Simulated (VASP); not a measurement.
# Infrared spectrum of CaF₂ from first principles

Fluorite (CaF₂), cubic, space group Fm3̄m (No. 225), with a = 5.337 Å. Zone-centre modes computed with LDA in VASP (10 × 10 × 10 k-points), at the computed lattice constants. Each line is drawn with a width of 12 cm⁻¹, chosen for the plot; the lines are those of transverse modes, and the longitudinal ones of polar modes lie higher.

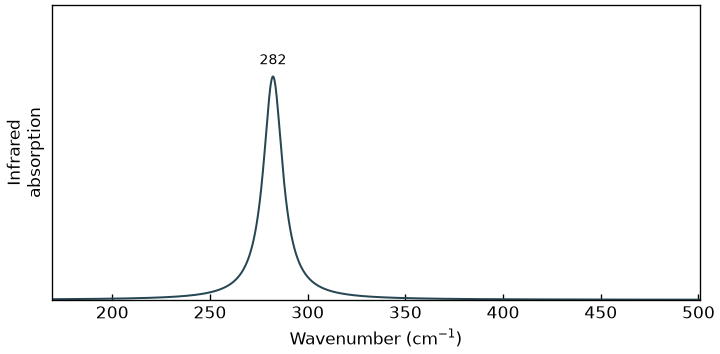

The primitive cell has three atoms, so there are 6 optical modes at the zone centre; they fall on two frequencies. Only the mode at 282.2 cm⁻¹ shows in the infrared spectrum.

| frequency (cm⁻¹) | modes | infrared (strongest = 100) |
| --- | --- | --- |
| 282.2 | 3 | 100 |
| 339.8 | 3 | 0 |

The run (VASP, DFPT phonons and dielectric response, LDA, CaF2, 3 atoms, k-mesh 10×10×10, cutoff 520 eV) took 4.5 min on 4 MPI ranks of AMD EPYC 7R43 (Zen 3), shared host.
